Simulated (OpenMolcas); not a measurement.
Multiconfigurational calculation, with input and output: Ni³⁺

Ni³⁺, among 3 point charges of −1.5 e at 1.93 Å, trigonal planar (D3h), whose field is part of the energies. Computed at this level: state-averaged SS-CASPT2, IPEA shift 0.25, imaginary shift 0.1 hartree, closed shells 3s 3p correlated, active space 7 electrons in the shell 3d, basis ANO-RCC-VDZP, DKH2 scalar Hamiltonian, spin-orbit coupling by RASSI with atomic mean-field integrals (OpenMolcas).

Key numbers:

```tsv
quantity	value
outcome	converged
energy of the lowest spin-free term	−1521.03627 hartree
energy of the lowest spin-orbit level	−1521.04078 hartree
CASPT2 correlation energy	−0.3684 hartree
largest spread among components of a term	64.2 cm⁻¹
lowest reference weight	0.946
hardware	1 thread of Arm Neoverse V2, 24 GiB of memory available, shared host
wall time	3.3 s
peak memory	0.35 GiB
```

Notes:

The components of ⁴E, which symmetry makes degenerate, are split by 64 cm⁻¹ in CASPT2. This is an artefact; the levels of such states rest on averages and are uncertain by about as much. Caveats: point charges lack covalency, field too small at true ligand charges; small active space favours high spin, ground spin may be wrong.

Input:
```
&GATEWAY
Coord
1

Ni 0.0 0.0 0.0
Basis=ANO-RCC-VDZP
Group=NoSym
NoMove
AngMom=0.0 0.0 0.0
AMFI
XField
3 Angstrom 0
1.930000 0.000000 0.000000 -1.500000
-0.965000 1.671429 0.000000 -1.500000
-0.965000 -1.671429 0.000000 -1.500000
&SEWARD
&RASSCF
FileOrb=start.orb
Symmetry=1
Spin=4
nActEl=7 0 0
Inactive=9
Ras2=5
CIRoot=10 10 1
SDav=10
CIMx=300
Iter=120 100
PrWF=0.3
OrbListing=Nothing
MaxOrb=0
>>> COPY $Project.JobIph JOB001
&RASSCF
FileOrb=start.orb
Symmetry=1
Spin=2
nActEl=7 0 0
Inactive=9
Ras2=5
CIRoot=40 40 1
SDav=40
CIMx=300
Iter=120 100
PrWF=0.3
OrbListing=Nothing
MaxOrb=0
>>> COPY $Project.JobIph JOB002
&RASSI
NrOfJobIphs=2 10 40
1 2 3 4 5 6 7 8 9 10
1 2 3 4 5 6 7 8 9 10 11 12 13 14 15 16 17 18 19 20 21 22 23 24 25 26 27
28 29 30 31 32 33 34 35 36 37 38 39 40
IphNames
JOB001
JOB002
EJob
SpinOrbit
DIPRint=1.0
SOCoupling=1000.0
Subsets=2
Property=9
'ANGMOM' 1 'ANGMOM' 2 'ANGMOM' 3 'MLTPL  1' 1 'MLTPL  1' 2 'MLTPL  1' 3
'AMFI' 1 'AMFI' 2 'AMFI' 3
SOProperty=3
'ANGMOM' 1 'ANGMOM' 2 'ANGMOM' 3
>>> COPY JOB001 $Project.JobIph
&CASPT2
Multistate=10 1 2 3 4 5 6 7 8 9 10
NoMult
Frozen=5
IPEA=0.25
Imaginary=0.1
MaxIter=60
WThr=0.0 0.3 0.05
PrWF=0.5
NoMix
>>> COPY JOB002 $Project.JobIph
&CASPT2
Multistate=40 1 2 3 4 5 6 7 8 9 10 11 12 13 14 15 16 17 18 19 20 21 22
23 24 25 26 27 28 29 30 31 32 33 34 35 36 37 38 39 40
NoMult
Frozen=5
IPEA=0.25
Imaginary=0.1
MaxIter=60
WThr=0.0 0.3 0.05
PrWF=0.5
NoMix
```

The file start.orb holds starting orbitals from an earlier step. A driver script formed the levels outside the program, from RASSI's spin-orbit matrix and the CASPT2 energies (for multi-state variants, the effective Hamiltonian), averaged over the components of each term or state. The log and the time are those of the CASPT2 step.

Run as:
```bash
OMP_NUM_THREADS=1 MOLCAS_MEM=1689 MOLCAS_PROJECT=a pymolcas a.inp > a.log  # once for each step of the input, in one work folder
```

Log (extracts):
```
--- CASPT2 ---
Orbital specifications:
      -----------------------

      Symmetry species                           1
                                                 a
      Frozen orbitals                            5
      Inactive orbitals                          4
      Active orbitals                            5
      Secondary orbitals                        20
      Deleted orbitals                           0
      Number of basis functions                 34
Type of calculation                        SS-CASPT2
      Fock operator                              state-specific
      IPEA shift                                 0.25
      Real shift                                 0.00
      Imaginary shift                            0.10
      The input orbitals will be transformed to quasi-canonical
Reference energy:       -1520.6678533384
      E2 (Non-variational):      -0.3683297402
      Shift correction:          -0.0000827174
      E2 (Variational):          -0.3684124575
      Total energy:           -1521.0362657959
      Residual norm:              0.0000007381
      Reference weight:           0.95224
      Contributions to the CASPT2 correlation energy
      Active & Virtual Only:         -0.1470391419
      One Inactive Excited:          -0.1644051537
      Two Inactive Excited:          -0.0568854446
Reference energy:       -1520.6643737541
      E2 (Non-variational):      -0.3700235235
      Shift correction:          -0.0000849107
      E2 (Variational):          -0.3701084342
      Total energy:           -1521.0344821883
      Residual norm:              0.0000007186
      Reference weight:           0.95163
      Contributions to the CASPT2 correlation energy
      Active & Virtual Only:         -0.1480405994
      One Inactive Excited:          -0.1649357490
      Two Inactive Excited:          -0.0570471751
::    CASPT2 Root  1     Total energy:  -1521.03626580
::    CASPT2 Root  2     Total energy:  -1521.03448219
::    CASPT2 Root  3     Total energy:  -1521.03448214
::    CASPT2 Root  4     Total energy:  -1521.02100445
::    CASPT2 Root  5     Total energy:  -1521.02129700
::    CASPT2 Root  6     Total energy:  -1521.01996513
::    CASPT2 Root  7     Total energy:  -1521.01996042
::    CASPT2 Root  8     Total energy:  -1520.95151262
::    CASPT2 Root  9     Total energy:  -1520.95151218
::    CASPT2 Root 10     Total energy:  -1520.91233257
--- CASPT2 ---
Orbital specifications:
      -----------------------

      Symmetry species                           1
                                                 a
      Frozen orbitals                            5
      Inactive orbitals                          4
      Active orbitals                            5
      Secondary orbitals                        20
      Deleted orbitals                           0
      Number of basis functions                 34
Type of calculation                        SS-CASPT2
      Fock operator                              state-specific
      IPEA shift                                 0.25
      Real shift                                 0.00
      Imaginary shift                            0.10
      The input orbitals will be transformed to quasi-canonical
Reference energy:       -1520.5679594214
      E2 (Non-variational):      -0.3771342344
      Shift correction:          -0.0000853161
      E2 (Variational):          -0.3772195505
      Total energy:           -1520.9451789719
      Residual norm:              0.0000003081
      Reference weight:           0.95066
      Contributions to the CASPT2 correlation energy
      Active & Virtual Only:         -0.1497567415
      One Inactive Excited:          -0.1693392414
      Two Inactive Excited:          -0.0580382514
Reference energy:       -1520.5679594214
      E2 (Non-variational):      -0.3771551544
      Shift correction:          -0.0000852654
      E2 (Variational):          -0.3772404198
      Total energy:           -1520.9451998411
      Residual norm:              0.0000003106
      Reference weight:           0.95066
      Contributions to the CASPT2 correlation energy
      Active & Virtual Only:         -0.1498140117
      One Inactive Excited:          -0.1693028819
      Two Inactive Excited:          -0.0580382607
::    CASPT2 Root  1     Total energy:  -1520.94517897
::    CASPT2 Root  2     Total energy:  -1520.94519984
::    CASPT2 Root  3     Total energy:  -1520.94252008
::    CASPT2 Root  4     Total energy:  -1520.94250675
::    CASPT2 Root  5     Total energy:  -1520.93852264
::    CASPT2 Root  6     Total energy:  -1520.93852921
::    CASPT2 Root  7     Total energy:  -1520.93621706
::    CASPT2 Root  8     Total energy:  -1520.93621742
::    CASPT2 Root  9     Total energy:  -1520.93611851
::    CASPT2 Root 10     Total energy:  -1520.92606854
::    CASPT2 Root 11     Total energy:  -1520.92606851
::    CASPT2 Root 12     Total energy:  -1520.92966175
::    CASPT2 Root 13     Total energy:  -1520.92966171
::    CASPT2 Root 14     Total energy:  -1520.91202012
::    CASPT2 Root 15     Total energy:  -1520.91201871
::    CASPT2 Root 16     Total energy:  -1520.92822867
::    CASPT2 Root 17     Total energy:  -1520.90244259
::    CASPT2 Root 18     Total energy:  -1520.90243127
::    CASPT2 Root 19     Total energy:  -1520.91130026
::    CASPT2 Root 20     Total energy:  -1520.89734925
::    CASPT2 Root 21     Total energy:  -1520.89742146
::    CASPT2 Root 22     Total energy:  -1520.89199858
::    CASPT2 Root 23     Total energy:  -1520.89199850
::    CASPT2 Root 24     Total energy:  -1520.89109958
::    CASPT2 Root 25     Total energy:  -1520.90005600
::    CASPT2 Root 26     Total energy:  -1520.90009413
::    CASPT2 Root 27     Total energy:  -1520.89769345
::    CASPT2 Root 28     Total energy:  -1520.89769374
::    CASPT2 Root 29     Total energy:  -1520.82880197
::    CASPT2 Root 30     Total energy:  -1520.82878743
```

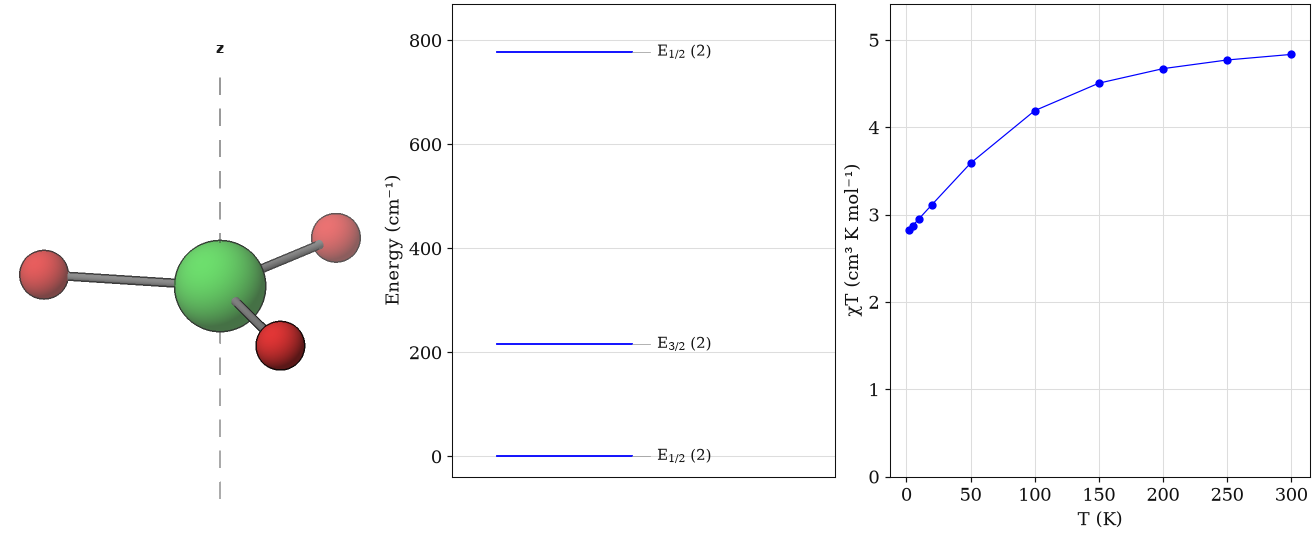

Fig. 1: Ni³⁺ (3d⁷) among 3 point charges of −1.5 e at 1.93 Å, arranged as: trigonal planar (D3h), with its levels and susceptibility. Labels give the representation in O, Td, D4 or D3 as the site allows (double group for half-integer spin) where it could be assigned and, in brackets, the degeneracy; spin-free states, where drawn, share the zero of the spin-orbit levels. Powder susceptibility by Van Vleck's formula. The ground level is E₁/₂, a Kramers doublet, 100 % from states of spin multiplicity 4. Its principal g values are 1.69, 6.58 and 6.58, easy-plane. The next level lies at 215 cm⁻¹ (E₃/₂). χT is 2.83 cm³ K mol⁻¹ at 2 K and 4.83 at 300 K, an effective moment of 6.22 μB.
